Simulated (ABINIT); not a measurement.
# SnSe2 (P-3m1): G0W0 in ABINIT against the bands in the self-energy

How does the gap of SnSe2 (P-3m1) converge in the bands in the self-energy?

Method: PBE and many-body steps on it, plane waves, in ABINIT 10.8.3.

## 1. The structure

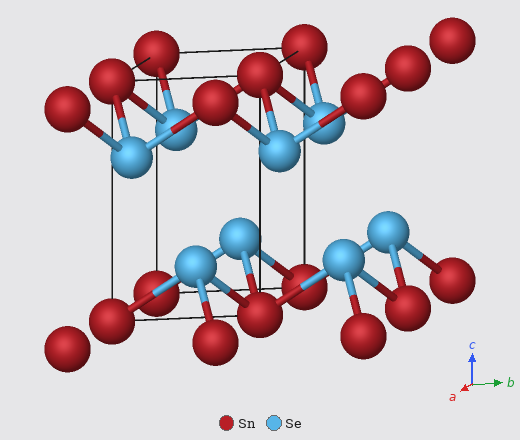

The starting structure, seen slightly off an axis (tin red, selenium blue). 2×2×1 cells are drawn. Bonds to atoms that aren't drawn are left out. Some periodic images of atoms are drawn too.

The cell and positions come from the Crystallography Open Database and are kept as given unless a step says otherwise.

## 2. Screening, 3×3×2 mesh, 377 bands, screening to 217.7 eV

This step: ABINIT 10.8.3; RPA screening on PBE, plane waves, norm-conserving pseudopotentials.

The RPA dielectric matrix is built and inverted for each q.

File run.abi:

```
acell 3*1.0 Angstrom
rprim 
  3.810999999987 0.000000000003 0.000000000000
  -1.905499999996 3.300422813810 0.000000000000
  0.000000000000 0.000000000000 6.136000000000
ntypat 2
znucl 50 34
natom 3
typat 1 2 2
xred 
  0.000000000000 0.000000000000 0.000000000000
  0.333333333333 0.666666666667 0.249000000000
  0.666666666667 0.333333333333 0.751000000000
pp_dirpath "pseudos"
pseudos "Sn.upf, Se.upf"
ecut 39
ngkpt 3 3 2
nshiftk 1
shiftk 0 0 0
kptopt 1
chksymbreak 0
istwfk *1
occopt 1
irdwfk 1
optdriver 3
nband 377
ecuteps 8
inclvkb 2
awtr 1
symchi 1
indata_prefix "in"
outdata_prefix "out"
tmpdata_prefix "tmp"
```

Launch:

```console
$ OMP_NUM_THREADS=1 mpirun -n 8 abinit run.abi > log
```

Log:

```text
.Version 10.8.3 of ABINIT. v10.8.2 released Aug 2026.

 Symmetries : space group P-3 m 1 (#164); Bravais hP (primitive hexag.)
[... echo of the input left out ...]
== DATASET  1 ==================================================================
-   mpi_nproc: 8, omp_nthreads: 1 (-1 if OMP is not activated)

--- !DatasetInfo
iteration_state: {dtset: 1, }
dimensions: {natom: 3, nkpt: 6, mband: 377, nsppol: 1, nspinor: 1, nspden: 1, mpw: 6092, }
cutoff_energies: {ecut:  39.0, pawecutdg:  -1.0, }
electrons: {nelect:   4.60000000E+01, charge:   0.00000000E+00, occopt:   1.00000000E+00, tsmear:   1.00000000E-02, }

 SCREENING: Calculation of the susceptibility and dielectric matrices

 Based on a program developped by R.W. Godby, V. Olevano, G. Onida, and L. Reining.
 Incorporated in ABINIT by V. Olevano, G.-M. Rignanese, and M. Torrent.
.Using double precision arithmetic ; gwpc =  8

[... cell and pseudopotentials left out ...]
--------------------------------------------------------------------------------

 ==== K-mesh for the wavefunctions ====
 Number of points in the irreducible wedge :     6
[... list of points left out ...]
 Together with 12 symmetry operations and time-reversal symmetry
 yields    18 points in the full Brillouin Zone.

 ==== Q-mesh for the screening function ====
 Number of points in the irreducible wedge :     6
[... list of points left out ...]
 Together with 12 symmetry operations and time-reversal symmetry
 yields    18 points in the full Brillouin Zone.

 setmesh: FFT mesh size selected  =    25x   25x   48
          total number of points  =        30000

 vcoul_init : cutoff-mode = AUXILIARY_FUNCTION
 q-points for optical limit:   1
     1)      0.000010    0.000020    0.000030

- screening: taking advantage of time-reversal symmetry
- Maximum band index for partially occupied states nbvw = 23
- Remaining bands to be divided among processors   nbcw = 354
- Number of bands treated by each node ~44

 Number of electrons calculated from density =   46.0000; Expected =   46.0000
 average of density, n =  0.088322
 r_s =    1.3930
 omega_plasma =   28.6675 [eV]

 calculating chi0 at frequencies [eV] :
  1    0.000000E+00    0.000000E+00
  2    0.000000E+00    2.866746E+01

--------------------------------------------------------------------------------
  q-point number  1        q = ( 0.000000, 0.000000, 0.000000) [r.l.u.]
--------------------------------------------------------------------------------
[... chi0 elements left out ...]
 For q-point:  0.000010 0.000020 0.000030
  dielectric constant =  20.2403
  dielectric constant without local fields =  23.0419

  Average fulfillment of the sum rule on Im[epsilon] for q-point    1 :    112.97  [%]
[... wings left out ...]
  q-point number  2        q = ( 0.333333, 0.000000, 0.000000) [r.l.u.]
--------------------------------------------------------------------------------
[... chi0 elements left out ...]
  Average fulfillment of the sum rule on Im[epsilon] for q-point    2 :    121.21  [%]

 [... 4 further q-points ...]
```

It took 3.1 min on 8 MPI ranks of Arm Neoverse N1, shared host; peak memory 2.6 GiB.

This step gave:

```yaml
eps_infinity_with_local_fields_on_this_mesh_along_the_program_s_q_direction: 20.24
the_same_without_local_fields: 23.04
plasma_frequency: 28.67 eV
plane_waves_in_the_screening_matrix: 573
```

Local fields lower ε∞ by 12 %. On a Γ-centred mesh this coarse the value itself is usually too large, while a short band sum pulls it down.

## 3. 31 bands

This step: G0W0 on PBE, plane waves, norm-conserving pseudopotentials.

Edit run.abi of step 2 so:

```diff
@@ -24,8 +24,15 @@
 irdwfk 1
-optdriver 3
-nband 377
+optdriver 4
+nband 31
+gwcalctyp 0
+ecutsigx 39
+symsigma 1
+nkptgw 1
+kptgw 
+  0.0000000000 0.0000000000 0.0000000000
+bdgw 
+  21 25
 ecuteps 8
-inclvkb 2
-awtr 1
-symchi 1
+irdscr 1
+ppmodel 1
 indata_prefix "in"
```

Log:

```text
.Version 10.8.3 of ABINIT. v10.8.2 released Aug 2026.

 Symmetries : space group P-3 m 1 (#164); Bravais hP (primitive hexag.)
[... echo of the input left out ...]
== DATASET  1 ==================================================================
-   mpi_nproc: 8, omp_nthreads: 1 (-1 if OMP is not activated)

--- !DatasetInfo
iteration_state: {dtset: 1, }
dimensions: {natom: 3, nkpt: 6, mband: 31, nsppol: 1, nspinor: 1, nspden: 1, mpw: 6092, }
cutoff_energies: {ecut:  39.0, pawecutdg:  -1.0, }
electrons: {nelect:   4.60000000E+01, charge:   0.00000000E+00, occopt:   1.00000000E+00, tsmear:   1.00000000E-02, }

 SIGMA: Calculation of the GW corrections

 Based on a program developped by R.W. Godby, V. Olevano, G. Onida, and L. Reining.
 Incorporated in ABINIT by V. Olevano, G.-M. Rignanese, and M. Torrent.
.Using double precision arithmetic ; gwpc =  8

[... cell and pseudopotentials left out ...]
--------------------------------------------------------------------------------

 ==== K-mesh for the wavefunctions ====
 Number of points in the irreducible wedge :     6
[... list of points left out ...]
 Together with 12 symmetry operations and time-reversal symmetry
 yields    18 points in the full Brillouin Zone.

 ==== Q-mesh for screening function ====
 Number of points in the irreducible wedge :     6
[... list of points left out ...]
 Together with 12 symmetry operations and time-reversal symmetry
 yields    18 points in the full Brillouin Zone.

 vcoul_init : cutoff-mode = AUXILIARY_FUNCTION
 q-points for optical limit:   1
     1)      0.000010    0.000020    0.000030
 setmesh: FFT mesh size selected  =    36x   36x   72
          total number of points  =        93312

 Number of electrons calculated from density =   46.0000; Expected =   46.0000
 average of density, n =  0.088322
 r_s =    1.3930
 omega_plasma =   28.6675 [eV]

 === KS Band Gaps ===
  >>>> For spin  1
   Minimum direct gap =   1.0626 [eV], located at k-point      :   0.0000  0.0000  0.0000
   Fundamental gap    =   1.0626 [eV], Top of valence bands at :   0.0000  0.0000  0.0000
                                       Bottom of conduction at :   0.0000  0.0000  0.0000
 SIGMA fundamental parameters:
 PLASMON POLE MODEL  1
 number of plane-waves for SigmaX                 5979
 number of plane-waves for SigmaC and W            573
 number of plane-waves for wavefunctions          5979
 number of bands                                    31
 number of independent spin polarizations            1
 number of spinorial components                      1
 number of k-points in IBZ                           6
 number of q-points in IBZ                           6
 number of symmetry operations                      12
 number of k-points in BZ                           18
 number of q-points in BZ                           18
 number of frequencies for dSigma/dE                 9
 frequency step for dSigma/dE [eV]                0.25
 number of omega for Sigma on real axis              0
 max omega for Sigma on real axis  [eV]           0.00
 zcut for avoiding poles [eV]                     0.10

 EPSILON^-1 parameters (SCR file):
 dimension of the eps^-1 matrix on file            573
 dimension of the eps^-1 matrix used               573
 number of plane-waves for wavefunctions          5979
 number of bands                                   377
 number of q-points in IBZ                           6
 number of frequencies                               2
 number of real frequencies                          1
 number of imag frequencies                          1

 matrix elements of self-energy operator (all in [eV])

 Perturbative Calculation

--- !SelfEnergy_ee
iteration_state: {dtset: 1, }
kpoint     : [   0.000,    0.000,    0.000, ]
spin       : 1
KS_gap     :    1.063
QP_gap     :    1.789
Delta_QP_KS:    0.726
data: !SigmaeeData |
     Band     E0 <VxcDFT>   SigX SigC(E0)      Z dSigC/dE  Sig(E)    E-E0       E
       21   3.393 -13.952 -17.164   3.825   0.804  -0.243 -13.459   0.493   3.886
       22   3.393 -13.952 -17.164   3.825   0.804  -0.243 -13.459   0.493   3.886
       23   3.798 -14.046 -17.403   3.857   0.809  -0.237 -13.641   0.405   4.203
       24   4.861 -13.167 -10.116  -1.678   0.824  -0.214 -12.036   1.131   5.992
       25   6.747 -11.004  -7.092  -2.401   0.833  -0.201  -9.745   1.259   8.005

== END DATASET(S) ==============================================================
================================================================================

 -outvars: echo values of variables after computation  --------
           etotal      0.0000000000E+00
            nband          31
             nkpt           6
          spgroup         164
 [... the other variables as echoed above ...]

 Calculation completed.
```

Wall time 7.9 s (8 MPI ranks); peak memory 1.8 GiB; 63 s of CPU time.

Numbers from this step:

- G0W0 gap on the points computed: 1.789 eV
- starting gap on the mesh: 1.063 eV
- k of the valence top: 0, 0, 0
- k of the conduction bottom: 0, 0, 0
- Z at the valence top: 0.809
- Z at the conduction bottom: 0.824
- least direct G0W0 gap on the computed points: 1.789 eV

## 4. 34 bands

Edit run.abi of step 3 so:

```diff
@@ -25,3 +25,3 @@
 optdriver 4
-nband 31
+nband 34
 gwcalctyp 0
```

Log:

```text
.Version 10.8.3 of ABINIT. v10.8.2 released Aug 2026.

 Symmetries : space group P-3 m 1 (#164); Bravais hP (primitive hexag.)
[... echo of the input left out ...]
== DATASET  1 ==================================================================
-   mpi_nproc: 8, omp_nthreads: 1 (-1 if OMP is not activated)

--- !DatasetInfo
iteration_state: {dtset: 1, }
dimensions: {natom: 3, nkpt: 6, mband: 34, nsppol: 1, nspinor: 1, nspden: 1, mpw: 6092, }
cutoff_energies: {ecut:  39.0, pawecutdg:  -1.0, }
electrons: {nelect:   4.60000000E+01, charge:   0.00000000E+00, occopt:   1.00000000E+00, tsmear:   1.00000000E-02, }

 SIGMA: Calculation of the GW corrections

 Based on a program developped by R.W. Godby, V. Olevano, G. Onida, and L. Reining.
 Incorporated in ABINIT by V. Olevano, G.-M. Rignanese, and M. Torrent.
.Using double precision arithmetic ; gwpc =  8

[... cell and pseudopotentials left out ...]
--------------------------------------------------------------------------------

 ==== K-mesh for the wavefunctions ====
 Number of points in the irreducible wedge :     6
[... list of points left out ...]
 Together with 12 symmetry operations and time-reversal symmetry
 yields    18 points in the full Brillouin Zone.

 ==== Q-mesh for screening function ====
 Number of points in the irreducible wedge :     6
[... list of points left out ...]
 Together with 12 symmetry operations and time-reversal symmetry
 yields    18 points in the full Brillouin Zone.

 vcoul_init : cutoff-mode = AUXILIARY_FUNCTION
 q-points for optical limit:   1
     1)      0.000010    0.000020    0.000030
 setmesh: FFT mesh size selected  =    36x   36x   72
          total number of points  =        93312

 Number of electrons calculated from density =   46.0000; Expected =   46.0000
[...]
number of q-points in IBZ                           6
 number of symmetry operations                      12
 number of k-points in BZ                           18
 number of q-points in BZ                           18
 number of frequencies for dSigma/dE                 9
 frequency step for dSigma/dE [eV]                0.25
 number of omega for Sigma on real axis              0
 max omega for Sigma on real axis  [eV]           0.00
 zcut for avoiding poles [eV]                     0.10

 EPSILON^-1 parameters (SCR file):
 dimension of the eps^-1 matrix on file            573
 dimension of the eps^-1 matrix used               573
 number of plane-waves for wavefunctions          5979
 number of bands                                   377
 number of q-points in IBZ                           6
 number of frequencies                               2
 number of real frequencies                          1
 number of imag frequencies                          1

 matrix elements of self-energy operator (all in [eV])

 Perturbative Calculation

--- !SelfEnergy_ee
iteration_state: {dtset: 1, }
kpoint     : [   0.000,    0.000,    0.000, ]
spin       : 1
KS_gap     :    1.063
QP_gap     :    1.799
Delta_QP_KS:    0.736
data: !SigmaeeData |
     Band     E0 <VxcDFT>   SigX SigC(E0)      Z dSigC/dE  Sig(E)    E-E0       E
       21   3.393 -13.952 -17.164   3.618   0.801  -0.249 -13.627   0.325   3.717
       22   3.393 -13.952 -17.164   3.618   0.801  -0.249 -13.627   0.325   3.717
       23   3.798 -14.046 -17.403   3.630   0.805  -0.243 -13.826   0.220   4.018
       24   4.861 -13.167 -10.116  -1.884   0.820  -0.220 -12.211   0.956   5.817
       25   6.747 -11.004  -7.092  -2.649   0.827  -0.209  -9.959   1.045   7.792

== END DATASET(S) ==============================================================
================================================================================

 -outvars: echo values of variables after computation  --------
           etotal      0.0000000000E+00
            nband          34
             nkpt           6
          spgroup         164
 [... the other variables as echoed above ...]

 Calculation completed.
```

Elapsed: 8.8 s, on 8 MPI ranks; peak memory 1.8 GiB; 69 s of CPU time.

This step gave:

- G0W0 gap on the points computed: 1.799 eV
- starting gap on the mesh: 1.063 eV
- k of the valence top: 0, 0, 0
- k of the conduction bottom: 0, 0, 0
- Z at the valence top: 0.805
- Z at the conduction bottom: 0.82
- least direct G0W0 gap on the computed points: 1.799 eV

## 5. 54 bands

Edit run.abi of step 4 so:

```diff
@@ -25,3 +25,3 @@
 optdriver 4
-nband 34
+nband 54
 gwcalctyp 0
```

Log:

```text
.Version 10.8.3 of ABINIT. v10.8.2 released Aug 2026.

 Symmetries : space group P-3 m 1 (#164); Bravais hP (primitive hexag.)
[... echo of the input left out ...]
== DATASET  1 ==================================================================
-   mpi_nproc: 8, omp_nthreads: 1 (-1 if OMP is not activated)

--- !DatasetInfo
iteration_state: {dtset: 1, }
dimensions: {natom: 3, nkpt: 6, mband: 54, nsppol: 1, nspinor: 1, nspden: 1, mpw: 6092, }
cutoff_energies: {ecut:  39.0, pawecutdg:  -1.0, }
electrons: {nelect:   4.60000000E+01, charge:   0.00000000E+00, occopt:   1.00000000E+00, tsmear:   1.00000000E-02, }

 SIGMA: Calculation of the GW corrections

 Based on a program developped by R.W. Godby, V. Olevano, G. Onida, and L. Reining.
 Incorporated in ABINIT by V. Olevano, G.-M. Rignanese, and M. Torrent.
.Using double precision arithmetic ; gwpc =  8

[... cell and pseudopotentials left out ...]
--------------------------------------------------------------------------------

 ==== K-mesh for the wavefunctions ====
 Number of points in the irreducible wedge :     6
[... list of points left out ...]
 Together with 12 symmetry operations and time-reversal symmetry
 yields    18 points in the full Brillouin Zone.

 ==== Q-mesh for screening function ====
 Number of points in the irreducible wedge :     6
[... list of points left out ...]
 Together with 12 symmetry operations and time-reversal symmetry
 yields    18 points in the full Brillouin Zone.

 vcoul_init : cutoff-mode = AUXILIARY_FUNCTION
 q-points for optical limit:   1
     1)      0.000010    0.000020    0.000030
 setmesh: FFT mesh size selected  =    36x   36x   72
          total number of points  =        93312

 Number of electrons calculated from density =   46.0000; Expected =   46.0000
[...]
number of q-points in IBZ                           6
 number of symmetry operations                      12
 number of k-points in BZ                           18
 number of q-points in BZ                           18
 number of frequencies for dSigma/dE                 9
 frequency step for dSigma/dE [eV]                0.25
 number of omega for Sigma on real axis              0
 max omega for Sigma on real axis  [eV]           0.00
 zcut for avoiding poles [eV]                     0.10

 EPSILON^-1 parameters (SCR file):
 dimension of the eps^-1 matrix on file            573
 dimension of the eps^-1 matrix used               573
 number of plane-waves for wavefunctions          5979
 number of bands                                   377
 number of q-points in IBZ                           6
 number of frequencies                               2
 number of real frequencies                          1
 number of imag frequencies                          1

 matrix elements of self-energy operator (all in [eV])

 Perturbative Calculation

--- !SelfEnergy_ee
iteration_state: {dtset: 1, }
kpoint     : [   0.000,    0.000,    0.000, ]
spin       : 1
KS_gap     :    1.063
QP_gap     :    1.883
Delta_QP_KS:    0.820
data: !SigmaeeData |
     Band     E0 <VxcDFT>   SigX SigC(E0)      Z dSigC/dE  Sig(E)    E-E0       E
       21   3.393 -13.952 -17.164   2.859   0.791  -0.264 -14.231  -0.280   3.113
       22   3.393 -13.952 -17.164   2.859   0.791  -0.264 -14.231  -0.280   3.113
       23   3.798 -14.046 -17.403   2.817   0.794  -0.260 -14.475  -0.429   3.370
       24   4.861 -13.167 -10.116  -2.568   0.810  -0.234 -12.776   0.391   5.252
       25   6.747 -11.004  -7.092  -3.387   0.816  -0.226 -10.576   0.428   7.175

== END DATASET(S) ==============================================================
================================================================================

 -outvars: echo values of variables after computation  --------
           etotal      0.0000000000E+00
            nband          54
             nkpt           6
          spgroup         164
 [... the other variables as echoed above ...]

 Calculation completed.
```

Run time: 10 s. Hardware: 8 MPI ranks; peak memory 1.9 GiB; 81 s of CPU time.

This step gave:

```yaml
g0w0_gap_on_the_points_computed: 1.882 eV
starting_gap_on_the_mesh: 1.063 eV
k_of_the_valence_top: 0, 0, 0
k_of_the_conduction_bottom: 0, 0, 0
z_at_the_valence_top: 0.794
z_at_the_conduction_bottom: 0.81
least_direct_g0w0_gap_on_the_computed_points: 1.882 eV
```

(Part 1 of 2 ends here.)

[Paths, hosts, dates, memory and timing lines, banners, echoed tables and standing remarks are left out of the program output.]

[Logs are printed without paths, hosts, clocks, repeated set-up lines and the standing remarks that a program may print on its own settings, such as how far it seeks lower states.]

[Runs of the session that timed out or met a known fault of the program may be left out.]

[Hosts, paths, dates, database ids (printed as entryN), source tags and the programs' standing remarks are cut or masked in the printed files.]

[G0W0 gaps are taken among the corrected bands and points alone; a level outside them can change the order at an edge.]

[Where the unnamed code stands beside ABINIT at settings called matched, ABINIT's density can come from a denser mesh and the files from another edition; pairs whose starting gaps differed by over 0.03 eV were left out, so agreement reads better than it is.]
